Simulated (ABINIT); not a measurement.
# Quasiparticle gap of GaP (P6_3mc) in ABINIT

Aim: the G0W0 gap of GaP (P6_3mc) on LDA, step by step.

Program: ABINIT 10.8.3. Level of theory: LDA and many-body steps on it, plane waves. Results are calculated unless marked as measured.

## 1. Starting point

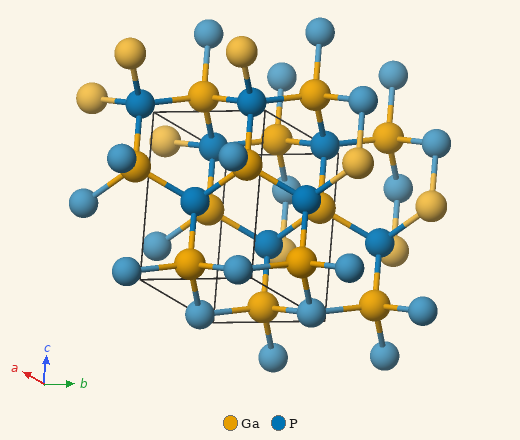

The cell as given, from a free direction (gallium orange, phosphorus blue). 2×2×1 cells are drawn. Some periodic images of atoms are drawn too.

Structure file:

```cif
data_structure
_symmetry_space_group_name_H-M 'P6_3mc'
_symmetry_Int_Tables_number 186
_cell_length_a 3.8417
_cell_length_b 3.8417
_cell_length_c 6.3329
_cell_angle_alpha 90.000
_cell_angle_beta 90.000
_cell_angle_gamma 120.000
_cell_volume 80.94
loop_
_atom_site_label
_atom_site_type_symbol
_atom_site_symmetry_multiplicity
_atom_site_Wyckoff_symbol
_atom_site_fract_x
_atom_site_fract_y
_atom_site_fract_z
_atom_site_occupancy
Ga1 Ga 2 b 0.66667 0.33333 0.50005 1
P1 P 2 b 0.66667 0.33333 0.87395 1
```

The cell and positions are those that the Materials Project relaxed with its own functionals (PBE, PBE+U or r2SCAN), kept fixed. This is not the form that GaP usually takes at ambient conditions.

## 2. Ground state

This step: ABINIT 10.8.3; DFT, LDA, plane waves, norm-conserving pseudopotentials.

The ground-state density comes first.

Input file run.abi:

```
acell 3*1.0 Angstrom
rprim 
  3.841718884622 -0.000000000005 0.000000000000
  -1.920859442307 3.327026148284 0.000000000000
  0.000000000000 0.000000000000 6.332932730000
ntypat 2
znucl 31 15
natom 4
typat 1 1 2 2
xred 
  0.666666666667 0.333333333333 0.500054490000
  0.333333333333 0.666666666667 0.000054490000
  0.666666666667 0.333333333333 0.873945510000
  0.333333333333 0.666666666667 0.373945510000
pp_dirpath "pseudos"
pseudos "Ga.upf, P.upf"
ecut 45
ngkpt 6 6 4
nshiftk 1
shiftk 0 0 0
kptopt 1
chksymbreak 0
nband 32
occopt 1
tolvrs 1e-10
nstep 60
prtwf 0
optforces 0
optstress 0
indata_prefix "in"
outdata_prefix "out"
tmpdata_prefix "tmp"
```

On the command line:

```
$ OMP_NUM_THREADS=1 mpirun -n 4 abinit run.abi > log
```

Numbers of over 12 decimals in the logs are rounded to 6 here.

The program printed:

```text
.Version 10.8.3 of ABINIT. v10.8.2 released Aug 2026.

 Symmetries : space group P6_3 m c (#186); Bravais hP (primitive hexag.)
================================================================================
 Values of the parameters that define the memory need of the present run
     intxc =       0    ionmov =       0      iscf =       7    lmnmax =       6
     lnmax =       6     mgfft =      75  mpssoang =       3    mqgrid =    3614
     natom =       4  nloc_mem =       1    nspden =       1   nspinor =       1
    nsppol =       1      nsym =      12    n1xccc =    2501    ntypat =       2
    occopt =       1   xclevel =       1
-    mband =          32        mffmem =           1         mkmem =           6
       mpw =        7904          nfft =      151875          nkpt =          21
================================================================================
  Rough estimation (10% accuracy) of disk space for files :
================================================================================

--------------------------------------------------------------------------------
------------- Echo of variables that govern the present computation ------------
--------------------------------------------------------------------------------
 -outvars: echo values of preprocessed input variables --------
            acell      1.8897261259E+00  1.8897261259E+00  1.8897261259E+00 Bohr

      chksymbreak           0
             ecut      4.50000000E+01 Hartree
-          fftalg         312

              ixc       -1012
              kpt      0.00000000E+00  0.00000000E+00  0.00000000E+00
                       1.66666667E-01  0.00000000E+00  0.00000000E+00
                       3.33333333E-01  0.00000000E+00  0.00000000E+00
                       5.00000000E-01  0.00000000E+00  0.00000000E+00
                       1.66666667E-01  1.66666667E-01  0.00000000E+00
                       3.33333333E-01  1.66666667E-01  0.00000000E+00
                       3.33333333E-01  3.33333333E-01  0.00000000E+00
                       0.00000000E+00  0.00000000E+00  2.50000000E-01
                       1.66666667E-01  0.00000000E+00  2.50000000E-01
   [... 10 further rows ...]
                       3.33333333E-01  1.66666667E-01  5.00000000E-01
                       3.33333333E-01  3.33333333E-01  5.00000000E-01
         kptrlatt        6    0    0      0    6    0      0    0    4
          kptrlen      4.35587793E+01
P           mkmem           6
            natom           4
            nband          32
            ngfft          45      45      75
             nkpt          21
            nstep          60
             nsym          12
           ntypat           2
              occ      2.000000  2.000000  2.000000  2.000000  2.000000  2.000000
                       2.000000  2.000000  2.000000  2.000000  2.000000  2.000000
                       2.000000  2.000000  2.000000  2.000000  2.000000  2.000000
                       2.000000  2.000000  2.000000  2.000000  2.000000  2.000000
                       2.000000  2.000000  0.000000  0.000000  0.000000  0.000000
                       0.000000  0.000000
        optforces           0
        optstress           0
            prtwf           0
            rprim      3.8417188846E+00 -5.0000000000E-12  0.0000000000E+00
[...]
spgroup         186

           tolvrs      1.00000000E-10

             xred      6.6666666667E-01  3.3333333333E-01  5.0005449000E-01
[...]
znucl       31.00000   15.00000

================================================================================

 chkinp: Checking input parameters for consistency.

================================================================================
== DATASET  1 ==================================================================
-   mpi_nproc: 4, omp_nthreads: 1 (-1 if OMP is not activated)

--- !DatasetInfo
iteration_state: {dtset: 1, }
dimensions: {natom: 4, nkpt: 21, mband: 32, nsppol: 1, nspinor: 1, nspden: 1, mpw: 7904, }
cutoff_energies: {ecut:  45.0, pawecutdg:  -1.0, }
electrons: {nelect:   5.20000000E+01, charge:   0.00000000E+00, occopt:   1.00000000E+00, tsmear:   1.00000000E-02, }

 Real(R)+Recip(G) space primitive vectors, cartesian coordinates (Bohr,Bohr^-1):
 R(1)=  7.2597965  0.0000000  0.0000000  G(1)=  0.1377449  0.0795271  0.0000000
 R(2)= -3.6298983  6.2871682  0.0000000  G(2)=  0.0000000  0.1590541  0.0000000
 R(3)=  0.0000000  0.0000000 11.9675084  G(3)=  0.0000000  0.0000000  0.0835596
 Unit cell volume ucvol=  5.4623972E+02 bohr^3
 Angles (23,13,12)=  9.00000000E+01  9.00000000E+01  1.20000000E+02 degrees

 getcut: wavevector=  0.0000  0.0000  0.0000  ngfft=  45  45  75
         ecut(hartree)=     45.000   => boxcut(ratio)=   2.00704

--- Pseudopotential description ------------------------------------------------
- Ga Generated using ONCVPSP code by D. R. Hamann
- 31.00000  21.00000  180309                  znucl, zion, pspdat
12 -1012 2 -1 1858                            pspcod,pspxc,lmax,lloc,mmax
     nproj     2     2     2
  pspatm : epsatm=   21.89818218
         --- l  ekb(1:nproj) -->
[...]
pspatm: atomic psp has been read  and splines computed

- P Generated using ONCVPSP code by D. R. Hamann
- 15.00000   5.00000  180309                  znucl, zion, pspdat
12 -1012 2 -1 1298                            pspcod,pspxc,lmax,lloc,mmax
     nproj     2     2     2
  pspatm : epsatm=    7.03163270
         --- l  ekb(1:nproj) -->
[...]
pspatm: atomic psp has been read  and splines computed

   3.00870075E+03                                ecore*ucvol(ha*bohr**3)
--------------------------------------------------------------------------------

_setup2: Arith. and geom. avg. npw (full set) are    7874.757    7874.740

================================================================================

--- !BeginCycle
iteration_state: {dtset: 1, }
solver: {iscf: 7, nstep: 60, nline: 4, wfoptalg: 0, }
tolerances: {tolvrs: 1.00E-10, }

     iter   Etot(hartree)      deltaE(h)  residm     vres2
 ETOT  1  -501.29421013570    -5.013E+02 6.748E-01 1.281E+04
 ETOT  2  -505.56820962647    -4.274E+00 7.053E-02 2.477E+04
 ETOT  3  -509.25864569667    -3.690E+00 4.627E-02 3.664E+03
 ETOT  4  -509.58907153290    -3.304E-01 5.324E-02 1.650E+03
 ETOT  5  -509.80010831661    -2.110E-01 3.236E-03 3.095E+02
 ETOT  6  -509.80900942393    -8.901E-03 2.726E-03 2.330E+02
 ETOT  7  -509.84702490512    -3.802E-02 1.072E-03 2.797E+00
 ETOT  8  -509.84757868970    -5.538E-04 1.080E-03 1.920E-01
 ETOT  9  -509.84761038090    -3.169E-05 3.166E-04 9.978E-05
 ETOT 10  -509.84761040692    -2.601E-08 3.925E-04 2.389E-05
 ETOT 11  -509.84761041660    -9.684E-09 1.190E-04 8.848E-07
 ETOT 12  -509.84761041673    -1.318E-10 1.476E-04 5.358E-08
 ETOT 13  -509.84761041677    -3.979E-11 4.111E-05 7.605E-10
 ETOT 14  -509.84761041675     2.512E-11 4.054E-05 3.446E-11

 At SCF step   14       vres2   =  3.45E-11 < tolvrs=  1.00E-10 =>converged.

--- !ResultsGS
iteration_state: {dtset: 1, }
comment   : Summary of ground state results
lattice_vectors:
- [  7.2597965,  -0.0000000,   0.0000000, ]
- [ -3.6298983,   6.2871682,   0.0000000, ]
- [  0.0000000,   0.0000000,  11.9675084, ]
lattice_lengths: [   7.25980,    7.25980,   11.96751, ]
lattice_angles: [ 90.000,  90.000, 120.000, ] # degrees, (23, 13, 12)
lattice_volume:   5.4623972E+02
convergence: {deltae:  2.512E-11, res2:  3.446E-11, residm:  4.054E-05, diffor:  0.000E+00, }
etotal    :  -5.09847610E+02
entropy   :   0.00000000E+00
fermie    :   1.90282554E-01
cartesian_stress_tensor: null
pressure_GPa: null
xred      :
- [  6.6667E-01,   3.3333E-01,   5.0005E-01, Ga]
- [  3.3333E-01,   6.6667E-01,   5.4490E-05, Ga]
- [  6.6667E-01,   3.3333E-01,   8.7395E-01,  P]
- [  3.3333E-01,   6.6667E-01,   3.7395E-01,  P]
cartesian_forces: null
force_length_stats: {min: null, max: null, mean: null, }

 Integrated electronic density in atomic spheres:
 ------------------------------------------------
 Atom  Sphere_radius  Integrated_density
[...]
4        2.00000          2.78645267
================================================================================

 ----iterations are completed or convergence reached----

 Mean square residual over all n,k,spin=   11.272E-08; max=  40.541E-06
 reduced coordinates (array xred) for    4 atoms
       0.666666666667      0.333333333333      0.500054490000
       0.333333333333      0.666666666667      0.000054490000
       0.666666666667      0.333333333333      0.873945510000
       0.333333333333      0.666666666667      0.373945510000
 rms dE/dt=  0.0000E+00; max dE/dt=  0.0000E+00; dE/dt below (all hartree)
    1       0.000000000000      0.000000000000      0.000000000000
    2       0.000000000000      0.000000000000      0.000000000000
    3       0.000000000000      0.000000000000      0.000000000000
    4       0.000000000000      0.000000000000      0.000000000000

 cartesian coordinates (angstrom) at end:
    1      1.920859     1.109009     3.166811
    2      2.67e-12     2.218017     0.000345082
    3      1.920859     1.109009     5.534638
    4      2.67e-12     2.218017     2.368172
 length scales=  1.889726125908  1.889726125908  1.889726125908 bohr
              =  1.000000000000  1.000000000000  1.000000000000 angstroms
 prteigrs : about to open file out_EIG
 Fermi (or HOMO) energy (hartree) =   0.19028   Average Vxc (hartree)=  -0.37344
 Eigenvalues (hartree) for nkpt=  21  k points:
 kpt#   1, nband= 32, wtk=  0.00694, kpt=  0.0000  0.0000  0.0000 (reduced coord)
  -5.06017   -5.06017   -3.26492   -3.26488   -3.26479   -3.26479   -3.26477   -3.26477
  -0.35645   -0.35352   -0.35338   -0.35338   -0.35287   -0.35287   -0.35042   -0.35042
  -0.34976   -0.34976   -0.27408   -0.19806   -0.06094    0.14412    0.14412    0.18338
   0.19028    0.19028    0.23396    0.24928    0.32060    0.32060    0.33439    0.39004
 prteigrs : prtvol=0 or 1, do not print more k-points.

--- !EnergyTerms
iteration_state     : {dtset: 1, }
comment             : Components of total free energy in Hartree
kinetic             :  2.45123001443487E+02
hartree             :  2.32353667392515E+02
xc                  : -5.46010186013997E+01
Ewald energy        : -2.23644656091344E+02
psp_core            :  5.50802268582141E+00
local_psp           : -5.98205716982539E+02
non_local_psp       : -1.16380910263286E+02
total_energy        : -5.09847610416746E+02
total_energy_eV     : -1.38736602536405E+04
band_energy         : -6.65046193217247E+01

== END DATASET(S) ==============================================================
================================================================================

 -outvars: echo values of variables after computation  --------
           etotal     -5.0984761042E+02
            nband          32
             nkpt          21
          spgroup         186
 [... the other variables as echoed above ...]

 Calculation completed.
```

The job ended after 85 s (4 MPI ranks of Arm Neoverse V1, shared host; peak memory 0.44 GiB; 5.7 min of CPU time).

This step gave:

```
total energy               : -13873.6603 eV
gap                        : 1.189 eV
k of the valence top       : 0, 0, 0
k of the conduction bottom : 0, 0, 0
least direct gap           : 1.189 eV
```

The gap is direct, at Γ.

(Continued in part 2 of 3.)

[Paths, hosts, dates, memory and timing lines, banners, echoed tables and standing remarks are left out of the program output.]

[Logs are printed without paths, hosts, clocks, repeated set-up lines and the standing remarks that a program may print on its own settings, such as how far it seeks lower states.]

[Runs of the session that timed out or met a known fault of the program may be left out.]

[Hosts, paths, dates, database ids (printed as entryN), source tags and the programs' standing remarks are cut or masked in the printed files.]

[G0W0 gaps are taken among the corrected bands and points alone; a level outside them can change the order at an edge.]

[Where the unnamed code stands beside ABINIT at settings called matched, ABINIT's density can come from a denser mesh and the files from another edition; pairs whose starting gaps differed by over 0.03 eV were left out, so agreement reads better than it is.]
